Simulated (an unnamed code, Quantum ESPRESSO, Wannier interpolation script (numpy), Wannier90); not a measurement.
**Ta: cost and accuracy of the Hall conductivities**

Aim: repeat the whole chain for Ta with tighter settings, and see what each step buys.

Program: the unnamed code. Level of theory: PBE, plane waves, spinors with spin–orbit coupling; Wannier interpolation. Results are calculated unless marked as measured.

**1. Set-up**

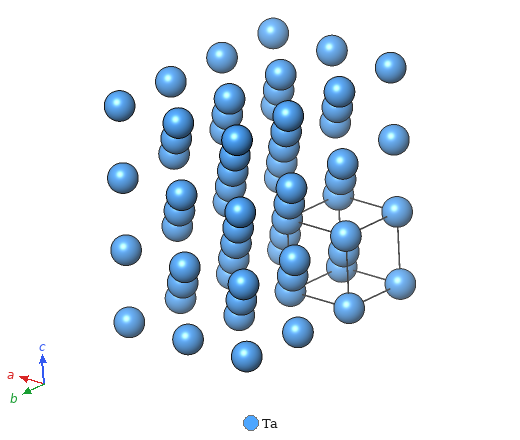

The starting structure, seen from a free direction (tantalum blue). 2×3×3 cells are drawn. This picture shows the conventional cell, with its axes. Some periodic images of atoms are drawn too.

Structure file:

```cif
data_structure
_symmetry_space_group_name_H-M 'P 1'
_symmetry_Int_Tables_number 1
_cell_length_a 2.8601
_cell_length_b 2.8601
_cell_length_c 2.8601
_cell_angle_alpha 109.471
_cell_angle_beta 109.471
_cell_angle_gamma 109.471
_cell_volume 18.01
loop_
_atom_site_label
_atom_site_type_symbol
_atom_site_fract_x
_atom_site_fract_y
_atom_site_fract_z
_atom_site_occupancy
Ta1 Ta 0.00000 0.00000 0.00000 1
```

The cell is taken from the Crystallography Open Database. 

**2. Self-consistent run, the unnamed code**

Without spin–orbit coupling the spin Hall conductivity of a non-magnetic crystal vanishes, so the run uses two-component states. It also sets the energy scale for the windows of the Wannier step. A path through the zone is solved too, as a test for the model.

input.yaml

```yaml
crystal:
  lattice:
    - [-1.65128, 1.65128, 1.65128]
    - [1.65128, -1.65128, 1.65128]
    - [1.65128, 1.65128, -1.65128]
  atoms:
    - { symbol: Ta, position: [0.0, 0.0, 0.0] }
kpoints:
  mp_grid: { grid: [7, 7, 7] }
  band_path:
    path:
      - [0.0, 0.0, 0.0]
      - [0.5, -0.5, 0.5]
      - [0.0, 0.0, 0.5]
      - [0.0, 0.0, 0.0]
      - [0.25, 0.25, 0.25]
      - [0.5, -0.5, 0.5]
    npoints: 15
scf:
  occupations: { method: fermi_dirac, width: 0.05 }
  n_extra_bands: 15
  max_iter: 120
hamiltonian:
  xc: pbe
  pseudopotentials: { kind: nc_fr }
magnetization:
  noncollinear: true
  spin_orbit: true
basis:
  ecutwfc: 550.0
output:
  write_bands: true
  eigenvalues: true
checkpoint:
  write: ck
```

Command:

```console
$ dft run input.yaml --threads 4 --pin off --max-ram 8192MiB --backend cpu --events-out ev --progress --plain --runs-dir out
```

Numbers of over 12 decimals in the logs are rounded to 6 here.

The program printed:

```text
Warning: basis.ecutwfc = 550 eV is below the records' recommended 789.130201 eV, and the density's cutoff is lower with it unless basis.ecutrho_ratio is high enough to keep the records' density cutoff: compare with a run at a higher cutoff
scf.n_extra_bands = 15 over 13 filled bands (N_el = 13.0): the run solves 28 bands
Engine: dft, aarch64-unknown-linux-gnu
Pseudopotentials: kind: nc_fr
[...]
k-point 0: bands = [... 9 lower, 10.5674, 19.0297, 19.0297, 19.0297, 19.0297, 19.4517, 19.4517, 22.5124, ... 11 higher]
  k-point 1: bands = [... 9 lower, 11.4349, 18.6083, 18.6083, 18.8920, 18.8920, 20.0993, 20.0993, 21.8853, ... 11 higher]
  k-point 2: bands = [... 9 lower, 13.2990, 17.6433, 17.6433, 18.2599, 18.2599, 21.9952, 21.9952, 22.4594, ... 11 higher]
  k-point 19: bands = [... 9 lower, 14.8946, 14.9800, 14.9800, 22.9846, 22.9846, 23.7488, 23.7488, 24.8877, ... 11 higher]
[key lines of the parts left out:]
SCF converged after 6 iterations
Magnetization: |M| = 0.0000 μB,  M = (+0.0000, +0.0000, +0.0000) μB
Free energy (F): -1775.033622 eV
Fermi energy:    18.276548 eV
```

Wall time 3.6 s (4 threads of Arm Neoverse N1, shared host); peak memory 0.3 GiB.

Read from the output:

```
Fermi energy : 18.28 eV
```

The run, held to time reversal, converged; its Fermi energy lies at 18.28 eV on this program's zero.

The cutoff lies under the one recommended for these potentials, to save time; total energies need not be converged at it.

**3. The Wannier set**

The dense sums are done on a tight-binding model made from this coarse mesh. The frozen window covers the Fermi energy, where the model has to be best; the outer window reaches high to give the trial orbitals states to project on.

Trial orbitals: Ta 6s, Ta 6p and Ta 5d (18 spinor functions). The windows are counted from the Fermi energy of the run before: outer to 36.2 eV above it, frozen to 2.0 eV.

input.yaml, the sections that differ from step 2:

```yaml
kpoints:
  mp_grid: { grid: [7, 7, 7] }
checkpoint:
  read: ck
  post_process_only: true
output:
  wannier:
    kmesh: [5, 5, 5]
    projections:
      - { species: Ta, l: s, shell: 6 }
      - { species: Ta, l: p, shell: 6 }
      - { species: Ta, l: d, shell: 5 }
    seedname: w
    disentanglement: { window: [10.42, 54.49], frozen_window: [10.42, 20.28] }
# crystal, scf, hamiltonian, magnetization, basis: as in step 2
```

The program printed:

```text
[...]
Ta: the file doesn't list 6p, so it is added from the neutral free atom
[...]
Crystal: 1 atoms, lattice volume = 18.010 Å³
Basis set: ecut = 550 eV, 531 PW (Γ)
Bands: 28, of which v1, the nominal top of the filled ones, is band 13 counted from 1 (12 counted from 0)
Symmetry: 48 space group operations + 48 with time reversal
[...]
k-points: 20 of 343
[...]
--- Band table (eV; the first three rows and the last of 20) ---
  k-point 0: bands = [... 9 lower, 10.5674, 19.0297, 19.0297, 19.0297, 19.0297, 19.4517, 19.4517, 22.5124, ... 11 higher]
  k-point 1: bands = [... 9 lower, 11.4349, 18.6083, 18.6083, 18.8920, 18.8920, 20.0993, 20.0993, 21.8853, ... 11 higher]
  k-point 2: bands = [... 9 lower, 13.2990, 17.6433, 17.6433, 18.2599, 18.2599, 21.9952, 21.9952, 22.4594, ... 11 higher]
  k-point 19: bands = [... 9 lower, 14.8946, 14.9800, 14.9800, 22.9846, 22.9846, 23.7488, 23.7488, 24.8877, ... 11 higher]
[key lines of the parts left out:]
Magnetization: |M| = 0.0000 μB,  M = (+0.0000, +0.0000, +0.0000) μB
Free energy (F): -1775.033622 eV
Fermi energy:    18.276548 eV
```

Wall time 10 s (4 threads); peak memory 0.47 GiB.

The run warns that some states missed the solver's threshold; the test on the path below shows whether that reached the model.

The run wrote the overlaps, projections and energies for the next step.

**4. Interpolation on dense meshes**

The spin Berry curvature peaks sharply where spin–orbit coupling splits states near the Fermi energy, so the sum is repeated on finer meshes, and a temperature smooths the occupation step.

A script picks the subspace from the projections, lowers the spread by a short descent, and takes spin and orbital operators from the orthonormalised projections. Pairs of states closer than 0.02 eV are damped in the spin and orbital sums (the key broadening serves the optics alone). Meshes are rounded to multiples of the Wannier mesh, and the results are averaged over the point group, which imposes its zeros and equalities. The tops of the windows are set anew from the energies on the Wannier mesh. 

berry.in

```
seed = w
model = projections
fermi_energy = 18.27655
temperature = 300
threads = 4
electrons = 5
meshes = 40 40 40  90 90 90  135 135 135
reduce_mesh = true
outer_window = 10.42 52.87
frozen_window = 10.42 20.28
subspace_iterations = 15
spread_steps = 150
start = atomic
broadening = 0.2
bands_file = bands.tsv
path = 0 0 0  0.5 -0.5 0.5  0 0 0.5  0 0 0  0.25 0.25 0.25  0.5 -0.5 0.5
check_window = 1.5
```

Command:

```console
$ python berry.py berry.in
```

The program printed:

```text
Wannier interpolation of Berry-phase quantities

 bands 44, functions 18, k-points 125 (5 5 5), neighbours 12
 states in the outer window: 28 to 34; frozen: 4 to 8
 subspace: Omega_I = 18.4141 A^2 after 15 iterations; least singular value of the projections 3.34e-02; spread descent 27 steps; share on the trial orbitals 0.9899
 total spread 30.1056 A^2
   n      centre (A)                     spread (A^2)
   1    0.0000    0.0000    0.0000     1.8779
   2    0.0000    0.0000    0.0000     1.8779
   3    0.0000    0.0000    0.0000     2.4764
   4    0.0000    0.0000    0.0000     2.4764
   5    0.0000    0.0000    0.0000     2.4762
   6    0.0000    0.0000    0.0000     2.4762
[...]
sums are averaged over 96 operations of the point group (48 with time reversal)
 Fermi level of the model for 5 electrons at 300 K: 18.4447 eV (+168 meV from the typed one)

 bands on the path within 1.5 eV of the Fermi level: miss against the run's own, r.m.s. 61.5 meV, largest 194 meV (472 levels)
 model ready after 10 s

 anomalous Hall conductivity at the Fermi level (S/cm)
   mesh            T = 0: yz          zx          xy    |  T: yz          zx          xy       seconds   points summed
   40   40   40          0.0         0.0         0.0  |         0.0         0.0         0.0      16.6     64000
   90   90   90          0.0         0.0         0.0  |         0.0         0.0         0.0       7.0     24375
  135  135  135          0.0         0.0         0.0  |         0.0         0.0         0.0      18.0     70000
 mesh 40 40 40: spin Hall z:xy x:yz y:zx    -146.1    -146.1    -146.1; orbital    3963.3    3963.3    3963.3; Nernst   0.000   0.000   0.000
 mesh 90 90 90: spin Hall z:xy x:yz y:zx    -146.8    -146.8    -146.8; orbital    3963.7    3963.7    3963.7; Nernst   0.000   0.000   0.000
 mesh 135 135 135: spin Hall z:xy x:yz y:zx    -147.1    -147.1    -147.1; orbital    3963.6    3963.6    3963.6; Nernst   0.000   0.000   0.000
 largest part removed by the averaging on the shifted mesh 40 40 40 (noise of model and mesh): ahc 0, shc 4, ohc 32

 at the Fermi level, T = 300 K: states below 5.000, density of states 1.293 /eV a cell
[...]
plasma energies xx yy zz (eV):    8.864    8.864    8.864
[...]
spin Hall conductivity ((hbar/e) S/cm); rows current, columns field
   x         0.0        0.0        0.0
             0.0        0.0     -147.1
             0.0      147.1        0.0
   y         0.0        0.0      147.1
             0.0        0.0        0.0
          -147.1        0.0        0.0
   z         0.0     -147.1        0.0
           147.1        0.0        0.0
             0.0        0.0        0.0
 orbital (atom-centred) Hall conductivity ((hbar/e) S/cm); rows current, columns field
   x         0.0        0.0        0.0
             0.0        0.0     3963.6
             0.0    -3963.6        0.0
   y         0.0        0.0    -3963.6
             0.0        0.0        0.0
          3963.6        0.0        0.0
   z         0.0     3963.6        0.0
         -3963.6        0.0        0.0
             0.0        0.0        0.0
[...]
done after 52 s
```

Run time: 52 s. Hardware: 4 threads; peak memory 0.27 GiB; 3.1 min of CPU time.

The model misses the run's bands near the Fermi energy by more than 50 meV r.m.s. or 400 meV, so its sums are not taken as properties.

This step gave:

```
least singular value of the projections            : 0.03335
miss along the path near the Fermi energy, r.m.s.  : 0.06150 eV
miss along the path near the Fermi energy, largest : 0.1939 eV
```

**5. Self-consistent run, the unnamed code**

The chain is run anew with the cutoff, the self-consistent mesh, the Wannier mesh and the top of the frozen window raised together, so their effects aren't told apart.

input.yaml, the sections that differ from step 3:

```yaml
kpoints:
  mp_grid: { grid: [9, 9, 9] }
  band_path:
    path:
      - [0.0, 0.0, 0.0]
      - [0.5, -0.5, 0.5]
      - [0.0, 0.0, 0.5]
      - [0.0, 0.0, 0.0]
      - [0.25, 0.25, 0.25]
      - [0.5, -0.5, 0.5]
    npoints: 15
basis:
  ecutwfc: 630.0
output:
  write_bands: true
  eigenvalues: true
checkpoint:
  write: ck
# crystal, scf, hamiltonian, magnetization: as in step 3
```

Command:

```console
$ dft run input.yaml --threads 4 --pin off --max-ram 8192MiB --backend cpu --events-out ev --progress --plain --runs-dir out
```

The program printed:

```text
[...]
Crystal: 1 atoms, lattice volume = 18.010 Å³
Basis set: ecut = 630 eV, 627 PW (Γ)
Bands: 28, of which v1, the nominal top of the filled ones, is band 13 counted from 1 (12 counted from 0)
Symmetry: 48 space group operations + 48 with time reversal
[...]
k-points: 35 of 729
[...]
k-point 0: bands = [... 9 lower, 10.5632, 19.0506, 19.0506, 19.0506, 19.0506, 19.4716, 19.4716, 22.5315, ... 11 higher]
  k-point 1: bands = [... 9 lower, 11.1007, 18.8014, 18.8014, 19.0298, 19.0298, 19.7990, 19.7990, 22.0580, ... 11 higher]
  k-point 2: bands = [... 9 lower, 12.4644, 18.0919, 18.0919, 18.4707, 18.4707, 21.2844, 21.2844, 21.8318, ... 11 higher]
  k-point 34: bands = [... 9 lower, 14.8058, 14.8639, 14.8639, 23.4823, 23.4823, 24.2301, 24.2301, 25.1165, ... 11 higher]
[key lines of the parts left out:]
SCF converged after 6 iterations
Magnetization: |M| = 0.0000 μB,  M = (+0.0000, +0.0000, +0.0000) μB
Free energy (F): -1775.076373 eV
Fermi energy:    18.487941 eV
```

The job ended after 4.8 s (4 threads; peak memory 0.34 GiB).

Read from the output:

* Fermi energy: 18.49 eV

The run, held to time reversal, converged; its Fermi energy lies at 18.49 eV on this program's zero.

Against the run before, the free energy moves by -43 meV an atom.

**6. Overlaps and projections**

The Wannier step is made anew for this run.

Trial orbitals: Ta 6s, Ta 6p and Ta 5d (18 spinor functions). The windows are counted from the Fermi energy of the run before: outer to 36.2 eV above it, frozen to 3.0 eV.

input.yaml, the sections that differ from step 5:

```yaml
kpoints:
  mp_grid: { grid: [9, 9, 9] }
checkpoint:
  read: ck
  post_process_only: true
output:
  wannier:
    kmesh: [6, 6, 6]
    projections:
      - { species: Ta, l: s, shell: 6 }
      - { species: Ta, l: p, shell: 6 }
      - { species: Ta, l: d, shell: 5 }
    seedname: w
    disentanglement: { window: [10.41, 54.7], frozen_window: [10.41, 21.49] }
# crystal, scf, hamiltonian, magnetization, basis: as in step 5
```

The program printed:

```text
[...]
Ta: the file doesn't list 6p, so it is added from the neutral free atom
[...]
Crystal: 1 atoms, lattice volume = 18.010 Å³
Basis set: ecut = 630 eV, 627 PW (Γ)
Bands: 28, of which v1, the nominal top of the filled ones, is band 13 counted from 1 (12 counted from 0)
Symmetry: 48 space group operations + 48 with time reversal
[...]
k-points: 35 of 729
[...]
--- Band table (eV; the first three rows and the last of 35) ---
  k-point 0: bands = [... 9 lower, 10.5632, 19.0506, 19.0506, 19.0506, 19.0506, 19.4716, 19.4716, 22.5315, ... 11 higher]
  k-point 1: bands = [... 9 lower, 11.1007, 18.8014, 18.8014, 19.0298, 19.0298, 19.7990, 19.7990, 22.0580, ... 11 higher]
  k-point 2: bands = [... 9 lower, 12.4644, 18.0919, 18.0919, 18.4707, 18.4707, 21.2844, 21.2844, 21.8318, ... 11 higher]
  k-point 34: bands = [... 9 lower, 14.8058, 14.8639, 14.8639, 23.4823, 23.4823, 24.2301, 24.2301, 25.1165, ... 11 higher]
[key lines of the parts left out:]
Magnetization: |M| = 0.0000 μB,  M = (+0.0000, +0.0000, +0.0000) μB
Free energy (F): -1775.076373 eV
Fermi energy:    18.487941 eV
```

Elapsed: 19 s, on 4 threads; peak memory 0.72 GiB.

The run warns that some states missed the solver's threshold; the test on the path below shows whether that reached the model.

The run wrote the overlaps, projections and energies for the next step.

**7. Sums over the zone**

The script again builds its own model from the overlaps and sums it.

berry.in

```
seed = w
model = projections
fermi_energy = 18.48794
temperature = 300
threads = 4
electrons = 5
meshes = 42 42 42  90 90 90  132 132 132
reduce_mesh = true
outer_window = 10.41 54.04
frozen_window = 10.41 21.49
subspace_iterations = 15
spread_steps = 150
start = atomic
broadening = 0.1
bands_file = bands.tsv
path = 0 0 0  0.5 -0.5 0.5  0 0 0.5  0 0 0  0.25 0.25 0.25  0.5 -0.5 0.5
check_window = 1.5
```

Command:

```console
$ python berry.py berry.in
```

The program printed:

```text
Wannier interpolation of Berry-phase quantities

 bands 44, functions 18, k-points 216 (6 6 6), neighbours 12
 states in the outer window: 26 to 34; frozen: 4 to 10
 subspace: Omega_I = 18.8780 A^2 after 15 iterations; least singular value of the projections 3.34e-02; spread descent 46 steps; share on the trial orbitals 0.9876
 total spread 31.1298 A^2
   n      centre (A)                     spread (A^2)
   1   -0.0015    0.0011    0.0000     1.9610
   2    0.0017   -0.0008    0.0001     1.9610
   3    0.0000    0.0000    0.0001     2.5383
   4    0.0000    0.0000   -0.0002     2.5383
   5    0.0019    0.0000    0.0000     2.5384
   6   -0.0021    0.0000    0.0000     2.5384
[...]
sums are averaged over 96 operations of the point group (48 with time reversal)
 Fermi level of the model for 5 electrons at 300 K: 18.4183 eV (-70 meV from the typed one)

 bands on the path within 1.5 eV of the Fermi level: miss against the run's own, r.m.s. 15.6 meV, largest 59 meV (480 levels)
 model ready after 17 s

 anomalous Hall conductivity at the Fermi level (S/cm)
   mesh            T = 0: yz          zx          xy    |  T: yz          zx          xy       seconds   points summed
   42   42   42          0.0         0.0         0.0  |         0.0         0.0         0.0      20.7     74088
   90   90   90          0.0         0.0         0.0  |         0.0         0.0         0.0       8.2     25920
  132  132  132          0.0         0.0         0.0  |         0.0         0.0         0.0      21.2     70848
 mesh 42 42 42: spin Hall z:xy x:yz y:zx    -133.9    -133.9    -133.9; orbital    4035.3    4035.3    4035.3; Nernst   0.000   0.000   0.000
 mesh 90 90 90: spin Hall z:xy x:yz y:zx    -133.8    -133.8    -133.8; orbital    4035.0    4035.0    4035.0; Nernst   0.000   0.000   0.000
 mesh 132 132 132: spin Hall z:xy x:yz y:zx    -133.7    -133.7    -133.7; orbital    4035.0    4035.0    4035.0; Nernst   0.000   0.000   0.000
 largest part removed by the averaging on the shifted mesh 42 42 42 (noise of model and mesh): ahc 0, shc 8, ohc 7

 at the Fermi level, T = 300 K: states below 5.000, density of states 1.356 /eV a cell
[...]
plasma energies xx yy zz (eV):    8.629    8.629    8.629
[...]
spin Hall conductivity ((hbar/e) S/cm); rows current, columns field
   x         0.0        0.0        0.0
             0.0        0.0     -133.7
             0.0      133.7        0.0
   y         0.0        0.0      133.7
             0.0        0.0        0.0
          -133.7        0.0        0.0
   z         0.0     -133.7        0.0
           133.7        0.0        0.0
             0.0        0.0        0.0
 orbital (atom-centred) Hall conductivity ((hbar/e) S/cm); rows current, columns field
   x         0.0        0.0        0.0
             0.0        0.0     4035.0
             0.0    -4035.0        0.0
   y         0.0        0.0    -4035.0
             0.0        0.0        0.0
          4035.0        0.0        0.0
   z         0.0     4035.0        0.0
         -4035.0        0.0        0.0
             0.0        0.0        0.0
[...]
done after 68 s
```

Elapsed: 68 s, on 4 threads; peak memory 0.42 GiB; 3.8 min of CPU time.

Counting electrons on the dense mesh moves the Fermi energy by -70 meV from the typed one; the mesh and smearing of the self-consistent run and the miss of the model all enter. All sums of the script use the moved value.

The model follows the run's bands within 1.5 eV of the Fermi energy to 16 meV r.m.s. and 59 meV at worst, inside the 50 and 400 meV that were set as limits.

On the meshes from coarse to fine the spin Hall component z:xy at 300 K reads -134, -134 and -134 (hbar/e) S/cm. The last step changes it by under 1 %, so at the Fermi energy the sum has settled for this model.

**8. The state with spin–orbit coupling, the unnamed code**

The chain is run anew with the cutoff, the self-consistent mesh, the Wannier mesh and the top of the frozen window raised together, so their effects aren't told apart.

input.yaml, the sections that differ from step 6:

```yaml
kpoints:
  mp_grid: { grid: [11, 11, 11] }
  band_path:
    path:
      - [0.0, 0.0, 0.0]
      - [0.5, -0.5, 0.5]
      - [0.0, 0.0, 0.5]
      - [0.0, 0.0, 0.0]
      - [0.25, 0.25, 0.25]
      - [0.5, -0.5, 0.5]
    npoints: 15
basis:
  ecutwfc: 790.0
output:
  write_bands: true
  eigenvalues: true
checkpoint:
  write: ck
# crystal, scf, hamiltonian, magnetization: as in step 6
```

Command:

```console
$ dft run input.yaml --threads 4 --pin off --max-ram 8192MiB --backend cpu --events-out ev --progress --plain --runs-dir out
```

The program printed:

```text
[...]
Crystal: 1 atoms, lattice volume = 18.010 Å³
Basis set: ecut = 790 eV, 935 PW (Γ)
Bands: 28, of which v1, the nominal top of the filled ones, is band 13 counted from 1 (12 counted from 0)
Symmetry: 48 space group operations + 48 with time reversal
[...]
k-points: 56 of 1331
Projection manifold: j_resolved (fully-relativistic pseudo-atomic orbitals)
[...]
k-point 0: bands = [... 9 lower, 10.5631, 19.0520, 19.0520, 19.0520, 19.0520, 19.4730, 19.4730, 22.5325, ... 11 higher]
  k-point 1: bands = [... 9 lower, 10.9273, 18.8913, 18.8913, 19.0768, 19.0768, 19.6503, 19.6503, 22.1779, ... 11 higher]
  k-point 2: bands = [... 9 lower, 11.9122, 18.3759, 18.3759, 18.7047, 18.7047, 20.6359, 20.6359, 21.8088, ... 11 higher]
  k-point 55: bands = [... 9 lower, 14.7576, 14.7987, 14.7987, 23.8006, 23.8006, 24.5113, 24.5113, 25.2388, ... 11 higher]
[key lines of the parts left out:]
SCF converged after 6 iterations
Magnetization: |M| = 0.0000 μB,  M = (+0.0000, +0.0000, +0.0000) μB
Free energy (F): -1775.112836 eV
Fermi energy:    18.428490 eV
```

The job ended after 9.4 s (4 threads; peak memory 0.4 GiB; 36 s of CPU time).

Read from the output:

```yaml
fermi_energy: 18.43 eV
```

The run, held to time reversal, converged; its Fermi energy lies at 18.43 eV on this program's zero.

Against the run before, the free energy moves by -36 meV an atom.

(Continued in part 2 of 2.)

[Logs and program files are shortened in this print: banners, set-up blocks, solver, clock and traceback lines can be left out without a mark of their own.]

[Logs are printed without paths, hosts, clocks, repeated set-up lines and the standing remarks that a program may print on its own settings, such as how far it seeks lower states.]

[Hosts, paths, dates, database ids (printed as entryN), source tags and the programs' standing remarks are cut or masked in the printed files.]

[Where a cell is said to come from a database of computed structures, the database is the Materials Project.]

[Lattice constants of own cells that a recipe calls measured were typed without a cited source.]

[This study's Quantum ESPRESSO runs used version 7.5.]
